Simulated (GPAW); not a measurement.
## Near-edge structure at the N K edge of HfBrN (Pmmn)

What does one-electron theory with a core hole give for the N K edge of HfBrN (Pmmn)?

Calculated with GPAW 26.7.0; X-ray absorption from dipole matrix elements to empty bands, plane-wave PAW LDA, without spin-orbit coupling.

**1. The starting structure**

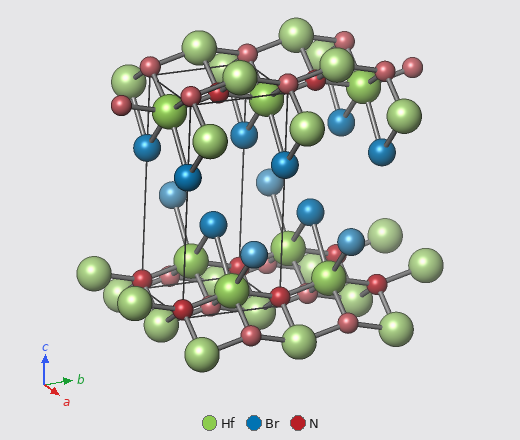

Start, viewed slightly off an axis; hafnium green, bromine blue, nitrogen red. 1×2×1 cells are drawn. Some periodic images of atoms are drawn too.

As a file:

```
Hf Br N
1.0
     3.56090    0.00000    0.00000
     0.00000    4.11650    0.00000
     0.00000    0.00000    8.64400
Hf Br N
2 2 2
Direct
  0.50000 0.00000 0.90000
  0.00000 0.50000 0.10000
  0.00000 0.00000 0.66070
  0.50000 0.50000 0.33930
  0.00000 0.00000 0.04100
  0.50000 0.50000 0.95900
```

**2. The field without a hole**

A plain self-consistent run shows whether there is a gap, which decides the set-up of the core-hole run.

Input file scf.py:

```python
import numpy as np
from ase import Atoms
from ase.parallel import parprint, paropen
from gpaw import GPAW, PW, FermiDirac, Mixer, MixerDif, setup_paths
from gpaw.test import gen
setup_paths.insert(0, '.')
gen('N', name='nch1s', xcname='LDA', corehole=(1, 0, 0), write_xml=True)
from gpaw.mpi import world
world.barrier()

atoms = Atoms('Hf2Br2N2',
    cell=[[3.5609, 0, 0],
     [0, 4.1165, 0],
     [0, 0, 8.644]],
    scaled_positions=[[0.5, 0, 0.9],
     [0, 0.5, 0.1],
     [0, 0, 0.6607],
     [0.5, 0.5, 0.3393],
     [0, 0, 0.041],
     [0.5, 0.5, 0.959]],
    pbc=True)
atoms.calc = calc = GPAW(legacy_gpaw=True, mode=PW(500, force_complex_dtype=True), xc='LDA', setups={4: 'nch1s'},
    kpts={'size': (7, 6, 3), 'gamma': True}, occupations=FermiDirac(0.05),
    charge=0, mixer=Mixer(0.1, 5, 50), maxiter=150,
    convergence={'density': 0.0001, 'eigenstates': 1e-6}, txt='scf.txt')
energy = atoms.get_potential_energy() + calc.get_reference_energy()
ef = calc.get_fermi_level()
out = dict(energy=energy, fermi=ef, forces=atoms.get_forces().tolist())
parprint(f'all-electron energy {energy:.4f} eV, Fermi level {ef:.4f} eV')
ev = np.array([[calc.get_eigenvalues(k, s) for k in range(len(calc.get_ibz_k_points()))] for s in range(calc.get_number_of_spins())])
out['homo'], out['lumo'], out['counts'] = ev[ev < ef].max(), ev[ev > ef].min(), sorted(set((ev < ef).sum((0, 2)).tolist()))
out['filled'] = (ev[:, 0] < ef).sum(1).tolist()
import json
with paropen('out.json', 'w') as f:
    json.dump(out, f)
```

Started as:

```console
$ OMP_NUM_THREADS=1 mpirun -n 4 gpaw python scf.py
```

Numbers of over 12 decimals in the logs are rounded to 6 here.

Log:

```text
Input parameters:
  convergence: {density: 0.0001,
                eigenstates: 1e-06}
  kpts: {gamma: True,
         size: (7, 6, 3)}
  maxiter: 150
  mixer: {backend: pulay,
          beta: 0.1,
          method: separate,
          nmaxold: 5,
          weight: 50}
  mode: {ecut: 500.0,
         force_complex_dtype: True,
         name: pw}
  occupations: {fixmagmom: False,
                name: fermi-dirac,
                width: 0.05}
  setups: {4: nch1s}

Initialize ...

[... PAW data sets ...]

Reference energy: -963849.494640  # eV

Spin-paired calculation

[... convergence settings ...]
Symmetries present (total): 4
  [... symmetry matrices ...]

126 k-points: 7 x 6 x 3 Monkhorst-Pack grid + [0.000000,1/12,0.000000]
32 k-points in the irreducible part of the Brillouin zone
       k-points in crystal coordinates                weights
   0:     0.00000000    0.00000000    0.00000000          1/126
   1:     0.00000000    0.00000000    0.33333333          2/126
   2:     0.00000000    0.16666667    0.00000000          2/126
   3:     0.00000000    0.16666667    0.33333333          4/126
   4:     0.00000000    0.33333333    0.00000000          2/126
   5:     0.00000000    0.33333333    0.33333333          4/126
   6:     0.00000000    0.50000000    0.00000000          1/126
   7:     0.00000000    0.50000000    0.33333333          2/126
   8:     0.14285714    0.00000000    0.00000000          2/126
   9:     0.14285714    0.00000000    0.33333333          4/126
          ...
  31:     0.42857143    0.50000000    0.33333333          4/126

Wave functions: Plane wave expansion
  Cutoff energy: 500.000 eV
  Number of coefficients (min, max): 3184, 3233
  Pulay-stress correction: 0.000000 eV/Ang^3 (de/decut=0.000000)
  Using FFTW library
  Wavefunction extrapolation:
    Improved wavefunction reuse through dual PAW basis

Occupation numbers: Fermi-Dirac:
  width: 0.0500  # eV

Eigensolver
   Davidson(niter=2)

Densities:
  Coarse grid: 20*24*45 grid
  Fine grid: 40*48*90 grid
  Total Charge: 0.000000

Density mixing:
  Method: separate
  Backend: pulay
  Linear mixing parameter: 0.1
  old densities: 5
  Width of damping distribution: 1.1
  Damping of long wavelength oscillations: 50

[... Hamiltonian set-up ...]
Number of atoms: 6
Number of atomic orbitals: 42
Number of bands in calculation: 33
Number of valence electrons: 48
Bands to converge: occupied

... initialized

Initializing position-dependent things.

Density initialized from atomic densities
Creating initial wave functions:
  33 bands from LCAO basis set

Positions:
   0 Hf     1.780450    0.000000    7.779600    ( 0.0000,  0.0000,  0.0000)
   1 Hf     0.000000    2.058250    0.864400    ( 0.0000,  0.0000,  0.0000)
   2 Br     0.000000    0.000000    5.711091    ( 0.0000,  0.0000,  0.0000)
   3 Br     1.780450    2.058250    2.932909    ( 0.0000,  0.0000,  0.0000)
   4 N      0.000000    0.000000    0.354404    ( 0.0000,  0.0000,  0.0000)
   5 N      1.780450    2.058250    8.289596    ( 0.0000,  0.0000,  0.0000)

Unit cell:
           periodic     x           y           z      points  spacing
  1. axis:    yes    3.560900    0.000000    0.000000    20     0.1780
  2. axis:    yes    0.000000    4.116500    0.000000    24     0.1715
  3. axis:    yes    0.000000    0.000000    8.644000    45     0.1921

  Lengths:   3.560900   4.116500   8.644000
  Angles:   90.000000  90.000000  90.000000

Effective grid spacing dv^(1/3) = 0.1804

iter:   1   -54.492226
iter:   2   -51.110430   -0.62  -0.94
iter:   3   -48.496900   -0.03  -1.04
iter:   4   -48.746240   -1.51  -1.41
iter:   5   -48.546405   -2.01  -1.40
iter:   6   -48.638794   -0.74  -1.61
iter:   7   -48.412225   -1.70  -1.78
iter:   8   -48.426014   -2.49  -2.37
iter:   9   -48.410771c  -3.01  -2.35
iter:  10   -48.410141c  -2.77  -2.77
iter:  11   -48.409499c  -4.40  -2.94
iter:  12   -48.409542c  -4.77  -3.30
iter:  13   -48.409562c  -4.14  -3.37
iter:  14   -48.409480c  -5.70  -3.49
iter:  15   -48.409470c  -5.93  -3.88
iter:  16   -48.409468c  -6.01c -4.12c

Converged after 16 iterations.

Dipole moment: (-0.000000, -0.000000, 0.000012) |e|*Ang

Energy contributions relative to reference atoms: (reference = -963849.494640)

Kinetic:        +30.889240
Potential:      -35.769534
External:        +0.000000
XC:             -42.712445
Entropy (-ST):   -0.000000
Local:           -0.816730
SIC:             +0.000000
--------------------------
Free energy:    -48.409468
Extrapolated:   -48.409468

Showing only first 2 kpts
 Kpt  Band  Eigenvalues  Occupancy
  0    22      3.56620    2.00000
  0    23      4.19247    2.00000
  0    24      6.11153    0.00000
  0    25      7.01635    0.00000

  1    22      3.45399    2.00000
  1    23      4.18428    2.00000
  1    24      6.11170    0.00000
  1    25      6.96099    0.00000

Fermi level: 5.14734

Gap: 1.919 eV
Transition (v -> c):
  (s=0, k=0, n=23, [0.00, 0.00, 0.00]) -> (s=0, k=0, n=24, [0.00, 0.00, 0.00])
No difference between direct/indirect transitions

Forces in eV/Ang:
  0 Hf    0.00000    0.00000    0.49584
  1 Hf    0.00000    0.00000   -0.49580
  2 Br    0.00000    0.00000    0.31622
  3 Br    0.00000    0.00000   -0.31619
  4 N     0.00000    0.00000   -0.56989
  5 N     0.00000    0.00000    0.56989
Scalar-relativistic atomic LDA calculation for N (Nitrogen, Z=7)
Core hole in 1s state (1s occupation: 2.0)
300 radial gridpoints.
|------------------------------------------------|
|------------------------------------------------|
[... the atom generator's iteration count ...]

Energy contributions:
-------------------------
Kinetic:      +53.816217
XC:            -6.142385
Potential:   -101.727472
-------------------------
Total:        -54.053639

state      eigenvalue         ekin         rmax
-----------------------------------------------
1s^2.0 :   -14.019608    21.782698        0.149
2s^2.0 :    -0.676924     2.368146        1.016
2p^3.0 :    -0.265967     1.838177        0.965
-----------------------------------------------
(units: Bohr and Hartree)

Generating PAW setup
Kinetic energy of the core from tauc = 43.592016
Cutoffs:
rc(s)=1.140
rc(p)=1.000
rc(d)=1.090
rc(vbar)=1.120
rc(comp)=1.090
rc(nct)=1.140

Kinetic energy of the core states: 43.565395
Charge: 0.0
Core electrons: 2.0
Valence electrons: 5.0
Pseudo-core charge: 0.013034
Shape function alpha=8.417
Pseudo-electron charge 5.012684
state    eigenvalue         norm
--------------------------------
2s(2) :    -0.676924     1.071713
*s    :     0.323076
2p(3) :    -0.265967     0.952074
*p    :     0.734033
*d    :     0.000000
--------------------------------

Diagonalizing with gridspacing h=0.050

state   all-electron     PAW
-------------------------------
2s:      -0.676924    -0.677975
2p:      -0.265967    -0.268121
*d:                    0.048644
*f:                    0.076426
-------------------------------
all-electron energy -963897.9041 eV, Fermi level 5.1473 eV
```

The job ended after 12 s (4 MPI ranks of Intel Xeon 6975P-C (Granite Rapids), shared host; peak memory 0.23 GiB).

The mesh shows a gap of 1.92 eV, so the hole is first treated in a charged cell, without the excited electron.

**3. Spectrum without a core hole, N atom 5**

This cheap baseline ignores the attraction of the hole: it shows the absorber's empty states as they are in the ground state. The data set with a hole of occupation 0 only carries the core orbital.

The absorber has 2 Hf at 2.12 Å and 2 Hf at 2.16 Å (4-fold, site symmetry mm2).

Input file xas.py:

```python
import numpy as np
from ase import Atoms
from ase.parallel import parprint, paropen
from gpaw import GPAW, PW, FermiDirac, Mixer, MixerDif, setup_paths
from gpaw.test import gen
setup_paths.insert(0, '.')
gen('N', name='nch1s', xcname='LDA', corehole=(1, 0, 0), write_xml=True)
from gpaw.mpi import world
world.barrier()

atoms = Atoms('Hf2Br2N2',
    cell=[[3.5609, 0, 0],
     [0, 4.1165, 0],
     [0, 0, 8.644]],
    scaled_positions=[[0.5, 0, 0.9],
     [0, 0.5, 0.1],
     [0, 0, 0.6607],
     [0.5, 0.5, 0.3393],
     [0, 0, 0.041],
     [0.5, 0.5, 0.959]],
    pbc=True)
atoms.calc = calc = GPAW(legacy_gpaw=True, mode=PW(500, force_complex_dtype=True), xc='LDA', setups={4: 'nch1s'},
    kpts={'size': (7, 6, 3), 'gamma': True}, occupations=FermiDirac(0.02),
    charge=0, mixer=Mixer(0.1, 5, 50), maxiter=150,
    convergence={'density': 0.0001, 'eigenstates': 1e-6}, txt='scf.txt')
energy = atoms.get_potential_energy() + calc.get_reference_energy()
ef = calc.get_fermi_level()
out = dict(energy=energy, fermi=ef, forces=atoms.get_forces().tolist())
parprint(f'all-electron energy {energy:.4f} eV, Fermi level {ef:.4f} eV')
ev = np.array([[calc.get_eigenvalues(k, s) for k in range(len(calc.get_ibz_k_points()))] for s in range(calc.get_number_of_spins())])
out['homo'], out['lumo'], out['counts'] = ev[ev < ef].max(), ev[ev > ef].min(), sorted(set((ev < ef).sum((0, 2)).tolist()))
out['filled'] = (ev[:, 0] < ef).sum(1).tolist()

from ase.units import Ha
from gpaw.xas import dipole_matrix_elements
nb = int(calc.get_number_of_electrons() / 2) + 88
top, nb = nb, nb + 8 + nb // 12
nscf = calc.fixed_density(kpts={'size': (6, 5, 3), 'gamma': True}, nbands=nb,
    convergence={'bands': top, 'eigenstates': 5e-3}, maxiter=60, txt='nscf.txt')
cell = atoms.cell.array
ops = [cell.T @ U.T @ np.linalg.inv(cell.T) for U in nscf.wfs.kd.symmetry.op_scc]
filled = [24]  # bands filled in the ground state, by spin
E = np.arange(-25, 34, 0.1)
fwhm = np.interp(E, [4, 25], [0.9, 3.5])
Y, X, zero, highest = 0, 0, 1e9, 1e9
for spin in range(nscf.get_number_of_spins()):
    wfs = nscf.wfs
    mine = wfs.bd.get_slice()  # this rank's bands
    A = dipole_matrix_elements(wfs.setups[4])
    eps = np.zeros((wfs.kd.nibzkpts, nb))
    d = np.zeros((3, A.shape[1], wfs.kd.nibzkpts, nb), complex)
    for kpt in wfs.kpt_u:
        if kpt.s == spin and 4 in kpt.P_ani:
            eps[kpt.k, mine] = kpt.eps_n * Ha
            d[:, :, kpt.k, mine] = (kpt.weight * wfs.nspins / 2) ** 0.5 * np.inner(A, kpt.P_ani[4])
    world.sum(eps)
    world.sum(d)
    T = np.einsum('amkn,bmkn->abkn', d, d.conj()).real
    T = sum(np.einsum('ai,ijkn,bj->abkn', R, T, R) for R in ops) / len(ops)
    empty = np.ones_like(eps, bool) & (np.arange(nb) >= filled[spin])
    zero, highest = min(zero, eps[empty].min()), min(highest, eps[:, top - 1].min())
    lines = [(eps, T, empty)] if spin == 0 else lines + [(eps, T, empty)]
for eps, T, empty in lines:
    f = np.einsum('aakn->akn', T).reshape(3, -1)
    x = eps.ravel() - zero
    w = np.interp(x, E, fwhm) / 2.35482
    g = np.exp(-0.5 * ((E[:, None] - x) / w) ** 2) / (w * (2 * np.pi) ** 0.5)
    Y = Y + (f * empty.ravel()) @ g.T
    X = X + (f * ~empty.ravel()) @ g.T
out.update(E=E.round(2).tolist(), xas=Y.tolist(), xes=X.tolist(), zero=zero, valid=highest - zero, nk=len(eps), nb=nb)
for i in range(0, len(E), 10):
    parprint(f'{E[i]:7.2f}', *(f'{v:10.3e}' for v in Y[:, i]))
import json
with paropen('out.json', 'w') as f:
    json.dump(out, f)
```

Started as:

```console
$ OMP_NUM_THREADS=1 mpirun -n 4 gpaw python xas.py
```

Log:

```text
Input parameters:
  convergence: {density: 0.0001,
                eigenstates: 1e-06}
  kpts: {gamma: True,
         size: (7, 6, 3)}
  maxiter: 150
  mixer: {backend: pulay,
          beta: 0.1,
          method: separate,
          nmaxold: 5,
          weight: 50}
  mode: {ecut: 500.0,
         force_complex_dtype: True,
         name: pw}
  occupations: {fixmagmom: False,
                name: fermi-dirac,
[...]
*p    :     0.734033
*d    :     0.000000
--------------------------------

Diagonalizing with gridspacing h=0.050

state   all-electron     PAW
-------------------------------
2s:      -0.676924    -0.677975
2p:      -0.265967    -0.268121
*d:                    0.048644
*f:                    0.076426
-------------------------------
all-electron energy -963897.9041 eV, Fermi level 5.3490 eV
[...]
32.00  8.103e-05  9.816e-05  9.612e-05
  33.00  8.493e-05  9.996e-05  9.682e-05
[key lines of the parts left out:]
Converged after 16 iterations.
Dipole moment: (-0.000000, -0.000000, 0.000012) |e|*Ang
Free energy:    -48.409468
Fermi level: 5.34902
```

Run time: 26 s. Hardware: 4 MPI ranks; peak memory 0.34 GiB; 1.7 min of CPU time.

The N K spectrum, N atom 5, no core hole (energy from the lowest empty level; intensity scaled to a mean of 1 over the first 20 eV; polarised curves are means over the symmetry-equivalent atoms):

```
E (eV)  isotropic  ε ∥ x  ε ∥ y  ε ∥ z
  -2.0       0.00   0.00   0.00   0.00
  -0.5       0.00   0.00   0.01   0.00
   1.0       1.28   0.90   1.42   1.52
   2.5       1.01   0.71   1.16   1.15
   4.0       0.64   1.00   0.08   0.85
   5.5       1.70   2.77   0.20   2.12
   7.0       1.05   0.81   0.85   1.51
   8.5       1.44   0.82   2.30   1.21
  10.0       1.11   0.62   1.91   0.79
  11.5       0.92   1.15   1.13   0.48
  13.0       1.04   1.44   1.12   0.55
  14.5       0.92   0.98   1.10   0.68
  16.0       0.70   0.59   0.87   0.65
  17.5       0.72   0.62   0.74   0.78
  19.0       0.67   0.67   0.58   0.76
  20.5       0.62   0.64   0.54   0.69
  22.0       0.58   0.60   0.48   0.67
  23.5       0.50   0.52   0.38   0.61
  25.0       0.49   0.51   0.35   0.61
  26.5       0.54   0.57   0.37   0.69
  28.0       0.55   0.55   0.41   0.70
  29.5       0.53   0.50   0.47   0.63
  31.0       0.54   0.48   0.55   0.59
```

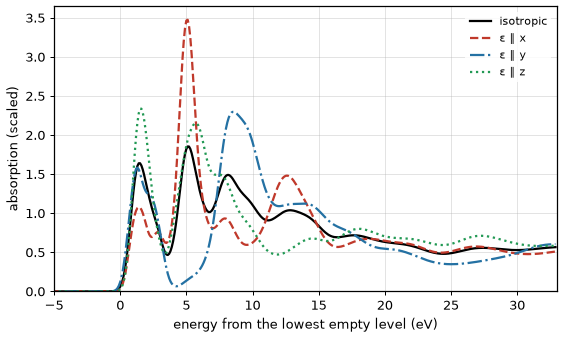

The N K edge, N atom 5, no core hole: main maxima at 1.5, 5.1 and 8.2 eV.

Main maxima below 24 eV (height): 1.5 eV (1.64), 5.1 eV (1.85), 8.2 eV (1.49) and 12.8 eV (1.04). A K edge sees empty p states; the first features are N p mixed into the empty d states of the Hf neighbours, and the broad ones above probably into the cations' higher empty bands.

The same matrix elements for filled bands give the N K emission of N atom 5 (ground-state approximation; energy from the lowest empty level, largest value 1):

```
E (eV)  emission
 -24.0      0.00
 -22.5      0.00
 -21.0      0.00
 -19.5      0.00
 -18.0      0.00
 -16.5      0.00
 -15.0      0.00
 -13.5      0.00
 -12.0      0.00
 -10.5      0.00
  -9.0      0.00
  -7.5      0.11
  -6.0      0.63
  -4.5      0.55
  -3.0      0.77
  -1.5      0.02
   0.0      0.00
   1.5      0.00
   3.0      0.00
```

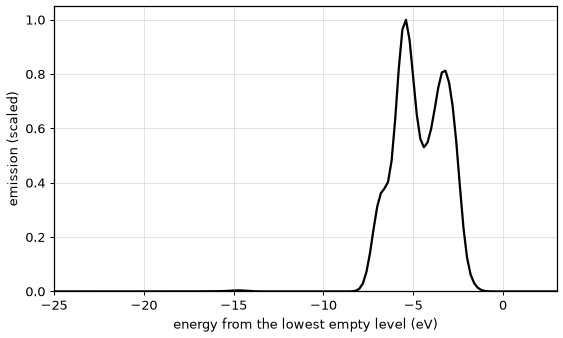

X-ray emission from the filled bands.

Emission maxima: -5.4 eV (1.00) and -3.2 eV (0.81).

**4. Reference energy of the supercell**

The photon energy needs a difference of total energies, so the cell and mesh of the coming hole run are first run without a hole.

Changes to scf.py since step 2:

```diff
@@ -10,15 +10,21 @@
 
-atoms = Atoms('Hf2Br2N2',
-    cell=[[3.5609, 0, 0],
-     [0, 4.1165, 0],
-     [0, 0, 8.644]],
-    scaled_positions=[[0.5, 0, 0.9],
-     [0, 0.5, 0.1],
-     [0, 0, 0.6607],
-     [0.5, 0.5, 0.3393],
-     [0, 0, 0.041],
-     [0.5, 0.5, 0.959]],
+atoms = Atoms('Hf4Br4N4',
+    cell=[[-3.5609, 4.1165, 0],
+     [-3.5609, -4.1165, 0],
+     [3.5609, 0, 8.644]],
+    scaled_positions=[[0.2, 0.2, 0.9],
+     [0.7, 0.7, 0.9],
+     [0.3, 0.8, 0.1],
+     [0.8, 0.3, 0.1],
+     [0.33035, 0.33035, 0.6607],
+     [0.83035, 0.83035, 0.6607],
+     [0.16965, 0.66965, 0.3393],
+     [0.66965, 0.16965, 0.3393],
+     [0.0205, 0.0205, 0.041],
+     [0.5205, 0.5205, 0.041],
+     [0.4795, 0.9795, 0.959],
+     [0.9795, 0.4795, 0.959]],
     pbc=True)
-atoms.calc = calc = GPAW(legacy_gpaw=True, mode=PW(500, force_complex_dtype=True), xc='LDA', setups={4: 'nch1s'},
-    kpts={'size': (7, 6, 3), 'gamma': True}, occupations=FermiDirac(0.05),
+atoms.calc = calc = GPAW(legacy_gpaw=True, mode=PW(500, force_complex_dtype=True), xc='LDA', setups={8: 'nch1s'},
+    kpts={'size': (3, 3, 3), 'gamma': True}, occupations=FermiDirac(0.02),
     charge=0, mixer=Mixer(0.1, 5, 50), maxiter=150,
```

Started as:

```console
$ OMP_NUM_THREADS=1 mpirun -n 4 gpaw python scf.py
```

Log:

```text
Input parameters:
  convergence: {density: 0.0001,
                eigenstates: 1e-06}
  kpts: {gamma: True,
         size: (3, 3, 3)}
  maxiter: 150
  mixer: {backend: pulay,
          beta: 0.1,
          method: separate,
          nmaxold: 5,
          weight: 50}
  mode: {ecut: 500.0,
         force_complex_dtype: True,
         name: pw}
  occupations: {fixmagmom: False,
                name: fermi-dirac,
[...]
warnings.warn('Using symmetrized grid: ({},{},{}).\n'.format(*N_c))
<dir> UserWarning: Using symmetrized grid: (49,49,49).

  warnings.warn('Using symmetrized grid: ({},{},{}).\n'.format(*N_c))
<dir> UserWarning: Initial realspace grid (30,30,49) inconsistent with symmetries.
  warnings.warn(
<dir> UserWarning: Using symmetrized grid: (49,49,49).

  warnings.warn('Using symmetrized grid: ({},{},{}).\n'.format(*N_c))
all-electron energy -1927795.7809 eV, Fermi level 5.6685 eV
[key lines of the parts left out:]
Converged after 18 iterations.
Dipole moment: (-0.000002, -0.000000, 0.000003) |e|*Ang
Free energy:    -96.791617
Fermi level: 5.66853
```

Elapsed: 30 s, on 4 MPI ranks; peak memory 0.41 GiB; 2 min of CPU time.

Reference energy: -1927795.781 eV with the cores included.

[end of part 1 of 2]

[Banner, clock and machine lines of the logs are left out without a mark of their own.]

[Logs are printed without paths, hosts, clocks, repeated set-up lines and the standing remarks that a program may print on its own settings, such as how far it seeks lower states.]

[Hosts, paths, dates, database ids (printed as entryN), source tags and the programs' standing remarks are cut or masked in the printed files.]

[Lists of maxima count a maximum above −3 eV only where it reaches 4 % of the highest in the window and stands out from its surroundings by 2 % of it (1.5 % where it reaches 55 %); shoulders and weaker maxima are passed over, and of the rest the first, up to two pre-edge ones and the few strongest are named.]
